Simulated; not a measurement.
# MgF2 (P4_2/mnm): Na_Mg, q = +1, part 2 of 2

One charge state (+1) of a substitutional impurity in MgF2 (P4_2/mnm), run in a cell of 72 host atoms with 1 Mg taken out and 1 Na put in.

Plane-wave PAW DFT, PBEsol; relaxation and single points of a defect supercell at fixed charge in a uniform background.

So far: The starting structure; Geometry, PBEsol.

### 2. Geometry, PBEsol (continued)

Level of this step: plane-wave PAW DFT, PBEsol; relaxation of all atoms of a defect supercell at fixed charge in a uniform background; PAW set soft_1.

Relaxation path:

```tsv
step	energy less that of the first step (eV)	largest force component (eV/Å)
1	0.0000	1.3417
2	-0.6869	0.8882
3	-1.4045	0.0873
4	-1.4134	0.0211
5	-1.4140	0.0033
```

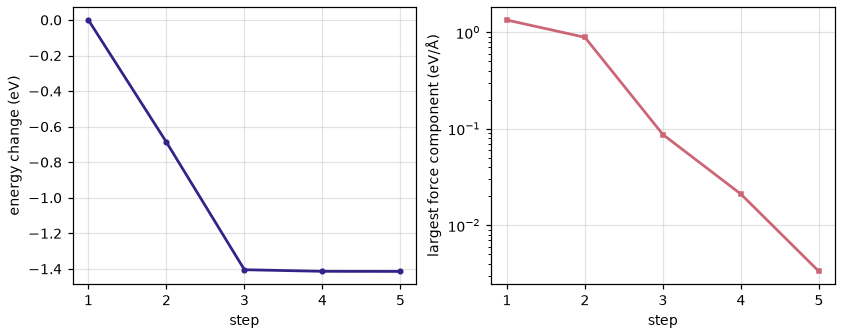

Energy and largest force along the relaxation.

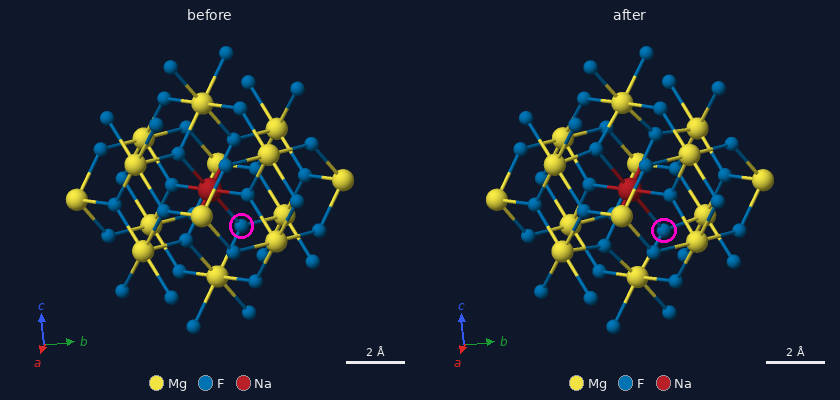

Before and after: the atoms that start within 5 Å of the centre. F28, which moves most, is ringed if it is among them.

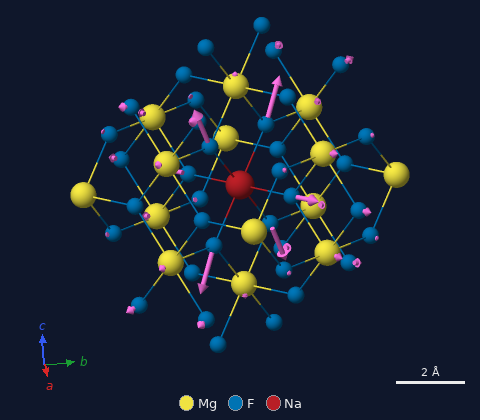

Displacements in the relaxation from the typed sites near the centre, exaggerated, the mean shift taken out; the longest in the cell stands for 0.20 Å.

The atoms that moved most (Å, from the sites as typed, ahead of the random displacement, the mean shift of all atoms taken out):

```tsv
atom	dx	dy	dz	length
F28	-0.068	0.062	-0.180	0.202
F34	-0.062	0.067	0.180	0.202
F48	0.062	-0.067	-0.180	0.202
F54	0.068	-0.062	0.180	0.202
F71	0.093	0.093	0.000	0.132
F15	-0.092	-0.094	0.000	0.132
F39	0.040	-0.026	0.012	0.049
F29	-0.040	0.026	-0.012	0.049
```

The largest force component ends at 0.0033 eV/Å, within the tolerance of 0.02 eV/Å. The energy fell by 1.41 eV, counted from the randomly displaced start.

Neighbours of Na68 at the end:

```tsv
atom	distance (Å)
F15	2.123
F71	2.123
F34	2.199
F28	2.199
F48	2.200
F54	2.200
Mg56	3.085
Mg62	3.085
```

### 3. Single point

Defect states can disperse in a cell of this size, so the energy is taken again at a 2×2×2 shifted mesh, on the relaxed structure. This run also reports how far each state near the gap is spread, and the spin density at the nuclei.

The sampling is now a 2×2×2 shifted mesh.

qp1_M2.point/input.yaml reads:

```yaml
crystal:
  checkpoint: "../qp1_M2.relax_smeared.run"
  host: checkpoint
total_charge: 1
basis:
  ecutwfc: 420
  xc_grid: 2
hamiltonian:
  xc: pbesol
  pseudopotentials: { kind: paw, paw: { folder: soft_1 }, xc_functional: pbe }
kpoints:
  mp_grid: { grid: [2, 2, 2], shift: [0.5, 0.5, 0.5] }
magnetization:
  spin_polarized: true
  initial_magnetization: 2
  spin_locking: { lock_magnetization: hard }
scf:
  occupations: { method: fermi_dirac, width: 0.01 }
  max_iter: 100
output:
  forces: true
  eigenvalues: true
  charged_corrections:
    epsilon: [2.03, 2.03, 2.06]
    static_epsilon: [5.73, 5.73, 4.84]
    defect_position: [0.5, 0.5, 0.666667]
  eigenstates: { localisation: true }
  populations: true
  efg: {}
checkpoint:
  read: "../qp1_M2.relax_smeared.run"
  write: "../qp1_M2.point.run"
  compress: false
  write_wavefunctions: false
  write_every: 100000
```

The run is started by

```sh
> dft run input.yaml --threads 4 --pin off --max-ram 15073MiB --backend cpu --events-out ev --progress --plain --runs-dir out
```

Numbers of over 12 decimals in the logs are rounded to 6 here.

Log:

```text
[...]
crystal.checkpoint: the structure is that of <dir>, a `relax` run, at its step 5: its result, under pbesol at a charge of 1 e; 72 atoms read, 0 with a starting moment; crystal.structure_sha256 for this input is
[...]
Crystal: 72 atoms, lattice volume = 791.292 Å³
Basis set: ecut = 420 eV, 15483 PW (Γ), exchange–correlation on 128×128×128 points (8 copies of the dense FFT grid, shifted against one another)
Bands: 360, of which v1, the nominal top of the filled ones, is band 287 counted from 1 (286 counted from 0)
Symmetry: 1 space group operations
[...]
k-points: 4 of 8 (time reversal used)
[...]
Stability of the state it starts from, as read at its close in the collinear treatment: not read negative (Ritz values of 1 − χ₀K, real part plus size of imaginary part, from 1.0 to 1.1, by its mixing steps under no symmetry); [...]
Starting moments: Σ|m| = 2 μB on 72 of 72 sites; this step starts from the density that it was given
[...]
iter 1 solved again at ethr=2.80e-6 eV; its pass at ethr=3.10e-3 eV (dr2=1.61e-2 eV) is discarded
SCF iter   1: F=—  HF=-83990.327024 eV  |F-HF|=—  |Δ(HF+E_count)|=         —  Δρ=1.61e-3 (↑1.08e-5 ↓1.61e-3)  dr2=1.59e-2  dr2_m=4.71e-3  M=2.000 μB ∫|m|=2.137 μB  β_m=0.30  ethr=2.80e-6  ⟨swp⟩=5.5  Hψ=18471  notcnv=0
[...]
spin=Collinear: Kerker preconditioning applied to the charge; magnetization (m = ρ↑ − ρ↓) channel mixes plain (no charge-response kernel on spin).
SCF iter   2: F=—  HF=-83990.327654 eV  |F-HF|=—  |Δ(HF+E_count)|=   6.30e-4  Δρ=2.35e-3 (↑1.87e-4 ↓2.35e-3)  dr2=4.33e-2  dr2_m=9.12e-3  M=2.000 μB ∫|m|=2.136 μB  β_m=0.18  ethr=2.78e-6  ⟨swp⟩=2.0  Hψ=4053  notcnv=0  recentre
[...]
SCF iter  21: F=-83990.328168 eV  HF=-83990.328168 eV  |F-HF|=1.54e-9  |Δ(HF+E_count)|=  1.31e-10  Δρ=2.93e-7 (↑1.78e-7 ↓2.93e-7)  dr2=2.49e-9  dr2_m=1.60e-10  M=2.000 μB ∫|m|=2.136 μB  ethr=1.00e-12  ⟨swp⟩=2.0  Hψ=4110  notcnv=0
SCF 1 converged in 21 iterations: F = -83990.328168 eV  dr2 = 2.49e-9
[...]
SCF converged after 21 iterations
[...]
Magnetization: 2.0000 μB (288.0000 up, 286.0000 down)
Absolute magnetization: 2.1369 μB (∫|ρ↑−ρ↓|, with the PAW one-centre terms)
[...]
Per-site moments (μB) at R_I (Å): [(-0.000262548, 0.820286), (-0.00019783, 0.817158), (0.046039, 0.825267), [... 69 left out ...]
Free energy (F): -83990.328168 eV
[...]
Internal energy: -83990.311369 eV  (E = F + TS)
E sigma→0 (E₀):  -83990.319769 eV
Entropy (-TS):   -0.016799 eV (-0.233 meV/atom)
Fermi energy:    1.867356 (↑ 5.784718, ↓ 1.859467) eV
[...]
--- Forces (eV/Å), atoms counted from 1 ---
  atom   1  Mg     0.00031546     0.00043302     0.00339078
  atom   2  Mg    -0.00104239    -0.00112064     0.00247324
  [... 12 atoms left out ...]
  atom  15  F      0.00021511     0.00117622     0.00045233
  [... 12 atoms left out ...]
  atom  28  F      0.00316398     0.00436615     0.00605035
  [... 4 atoms left out ...]
  atom  33  F     -0.00260003    -0.00377151    -0.00008256
  atom  34  F     -0.00395219    -0.00272146    -0.00600479
  [... 13 atoms left out ...]
  atom  48  F      0.00444895     0.00274349     0.00641133
  [... 5 atoms left out ...]
  atom  54  F     -0.00263594    -0.00394884    -0.00602166
  [... 1 atom left out ...]
  atom  56  Mg     0.00552546     0.00439562     0.00877957
  [... 5 atoms left out ...]
  atom  62  Mg    -0.00577958    -0.00558401    -0.00845652
  [... 5 atoms left out ...]
  atom  68  Na     0.00064984    -0.00045453    -0.00014551
  [... 2 atoms left out ...]
  atom  71  F     -0.00112388    -0.00148584    -0.00025159
  [... 1 atom left out ...]
  max |Σ_I F_I| component: 1.40e-6 eV/Å
--- PAW observables at the nuclei: V_zz in 10²¹ V/m², potentials from the cell's mean, atoms counted from 1 ---
  [... 28 lines on atoms farther from the defect left out ...]
  atom  15  F  V_zz =    -2.662954   η = 0.8808   by run symmetry: allowed
            electrostatic potential = -735.548542 V   contact ρ = 3115.837512 e/Å³   contact ρ_s (e/Å³): all electrons +0.025187, valence +0.242154
  [... 24 lines on atoms farther from the defect left out ...]
  atom  28  F  V_zz =    -4.711562   η = 0.3812   by run symmetry: allowed
[...]
atom  33  F  V_zz =    -3.645111   η = 0.4884   by run symmetry: allowed
[...]
atom  34  F  V_zz =    -4.707037   η = 0.3792   by run symmetry: allowed
[...]
atom  48  F  V_zz =    -4.708100   η = 0.3801   by run symmetry: allowed
[...]
atom  54  F  V_zz =    -4.711774   η = 0.3821   by run symmetry: allowed
[...]
atom  56  Mg V_zz =    +0.422427   η = 0.4611   by run symmetry: allowed
[...]
atom  62  Mg V_zz =    +0.422353   η = 0.4614   by run symmetry: allowed
[...]
atom  68  Na V_zz =    -0.766272   η = 0.9549   by run symmetry: allowed
[...]
atom  71  F  V_zz =    -2.660214   η = 0.8783   by run symmetry: allowed
[...]
F Makov-Payne    = n/a  (the rows are of the electrons' constant alone; dft place-levels tells what screens the charge)
[...]
--- Band table (eV; the first three rows and the last of 8) ---
[...]
[... further k-points left out ...]
--- Löwdin populations: 72 sites ---
  site symbol       q [e]    m [muB]
     0     Mg      8.3412    -0.0008
     1     Mg      8.3412    -0.0006
  [... 12 atoms left out ...]
    14      F      7.6776     0.1287
  [... 12 atoms left out ...]
    27      F      7.6706     0.1415
  [... 4 atoms left out ...]
    32      F      7.7520     0.0282
    33      F      7.6708     0.1413
  [... 13 atoms left out ...]
    47      F      7.6707     0.1414
  [... 5 atoms left out ...]
    53      F      7.6706     0.1416
  [... 1 atom left out ...]
    55     Mg      8.3361    -0.0016
  [... 5 atoms left out ...]
    61     Mg      8.3361    -0.0016
  [... 5 atoms left out ...]
    67     Na      8.2335    -0.0021
  [... 2 atoms left out ...]
    70      F      7.6776     0.1286
  [... 1 atom left out ...]
  spilling = 0.004013 (of n_electrons = 574.000000)
```

Elapsed: 5.2 min, on 4 threads of Arm Neoverse V1, shared host; peak memory 5.4 GiB.

Under PBEsol at a 2×2×2 shifted mesh the largest force component on this structure is 0.01 eV/Å.

States next to the filling edge at the first k-point, on the run's own zero (eigenstates.tsv). The participation number counts the atoms that a state is spread over, of 72; bands count from 0.

```tsv
spin	band	energy (eV)	occupation	participation	largest share on	share
down	281	1.728	1.00	28.9	F48	0.06
down	282	1.764	1.00	32.6	F48	0.06
down	283	1.766	1.00	18.5	F28	0.10
down	284	1.848	0.76	19.7	F34	0.10
down	285	1.856	0.58	9.1	F71	0.22
down	286	1.860	0.49	19.7	F28	0.09
down	287	2.022	0.00	38.0	F28	0.05
down	288	9.710	0.00	70.1	F11	0.02
down	289	10.893	0.00	55.4	F33	0.03
down	290	10.956	0.00	53.5	F3	0.04
down	291	11.046	0.00	58.1	F11	0.03
up	282	1.604	1.00	34.6	F23	0.06
up	283	1.642	1.00	31.5	F41	0.06
up	284	1.654	1.00	31.7	F57	0.06
up	285	1.671	1.00	33.9	F29	0.05
up	286	1.689	1.00	38.8	F69	0.04
up	287	1.875	1.00	47.1	F24	0.03
up	288	9.696	0.00	70.1	F11	0.02
up	289	10.874	0.00	55.4	F33	0.03
up	290	10.939	0.00	53.5	F3	0.04
up	291	11.028	0.00	58.7	F11	0.03
up	292	11.920	0.00	63.6	F3	0.03
```

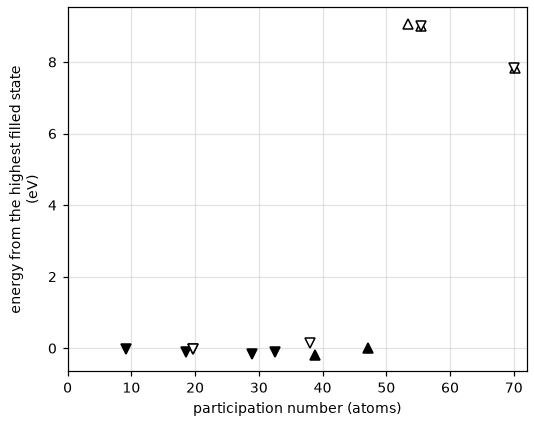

States next to the filling edge at the first k-point: energy against spread. Filled marks are occupied, open marks empty; triangles up and down are the spins.

Valence electrons by atom (Löwdin), nearest atoms first, with the excess over far atoms of the same element, which can also hold differences between inequivalent host sites (the log counts sites from 0):

```tsv
atom	distance from the centre (Å)	electrons	excess
Na68	0.01	8.233	-
F71	2.12	7.678	-0.077
F15	2.13	7.678	-0.077
F34	2.20	7.671	-0.084
F28	2.20	7.671	-0.084
F54	2.20	7.671	-0.084
F48	2.20	7.671	-0.084
Mg56	3.08	8.336	-0.005
```

The largest moments in the atoms' spheres: F54 0.13, F28 0.13, F48 0.13, F34 0.13, F15 0.12, F71 0.12 μB.

Contact couplings A = (2/3) μ0 ge μB gN μN ρs / (2S h), for each element's most abundant magnetic isotope:

```tsv
atom	isotope	distance from the centre (Å)	contact spin density (e/Å³)	A (MHz)
F54	19F	2.20	0.0259	8.1
F28	19F	2.20	0.0259	8.1
F48	19F	2.20	0.0259	8.1
F34	19F	2.20	0.0258	8.1
F15	19F	2.13	0.0252	7.9
F71	19F	2.12	0.0252	7.8
F9	19F	3.66	0.0113	3.5
F59	19F	3.66	0.0112	3.5
F3	19F	3.66	0.0108	3.4
F65	19F	3.66	0.0107	3.4
```

From the caveats of place-levels on the PBEsol run of this state at a 2×2×2 shifted mesh, each cut to its opening words:

- charge +1 (2 μB): it parts from the run at its places by a charge that spreads by about 3.7 Å along one vector (1.6 Å or more is wide), by its potential at epsilon [2.03, 2.03, [...]
- charge +1 (2 μB): its moments are held at its close (magnetization.spin_locking), by a field of 0.008 eV a Bohr magneton, and its energy and levels are of the state that this [...]

### 4. What came out

| Property | Result |
| --- | --- |
| charge | +1 |
| total moment | 2.00 μB, locked in the input |
| energy over the lowest state of this charge, uncorrected | 0.04 eV |
| energy gained in the first finished relaxation of this state as set up | 1.41 eV, from the randomly displaced start |
| largest displacement from the ideal sites | 0.20 Å |
| neighbours of Na68 | F 2.12, F 2.12, F 2.20, F 2.20, F 2.20, F 2.20 Å |
| move of Na68 off its site | 0.00 Å |
| states at the filling edge | filled in part |
| largest moment in an atom's sphere | 0.13 μB on F54; 5 others come within a tenth of that |

In words: At charge +1 the cell relaxes by 1.41 eV from its start (a figure that depends in part on that start) in its first finished relaxation; after the last one (PBEsol) atoms stand up to 0.20 Å from the ideal sites. place-levels (PBEsol) holds charge +1 at 0 μB (lowest) and 2 μB (0.07 eV over the lowest), and puts (+1/0) at 0.00 eV (with band filling) above the valence top, with a gap of 6.89 eV. Another run of this charge, with another spin or start, lies 0.04 eV lower under PBEsol at a 2×2×2 shifted mesh, a margin that sampling or further relaxation can turn. The energy fell by 1.414 eV from the randomly displaced start; against the sites as typed, F28 ends farthest off, by 0.20 Å, once the mean shift is taken out. Under PBEsol at a 2×2×2 shifted mesh, some levels at the filling edge are filled in part, under a smearing of 0.01 eV. Under PBEsol the spin or a carrier reads as spread out; as far as it is, those hyperfine couplings shrink as the cell grows and aren't those of a centre alone. Fixed occupations did not converge here, and a width of 0.01 eV did. Limits: PBEsol makes the gap too small and tends to spread out bound carriers.

[Logs are printed without paths, hosts, clocks, repeated set-up lines and the standing remarks that a program may print on its own settings, such as how far it seeks lower states.]

[Hosts, paths, dates, database ids (printed as entryN), source tags and the programs' standing remarks are cut or masked in the printed files.]

[A defect's name tells the site on which it was built; relaxed atoms can leave that site.]

[For some hosts the program warned that the k-mesh of the response run may be too coarse for force constants and the static dielectric constant; such warnings are not shown here.]
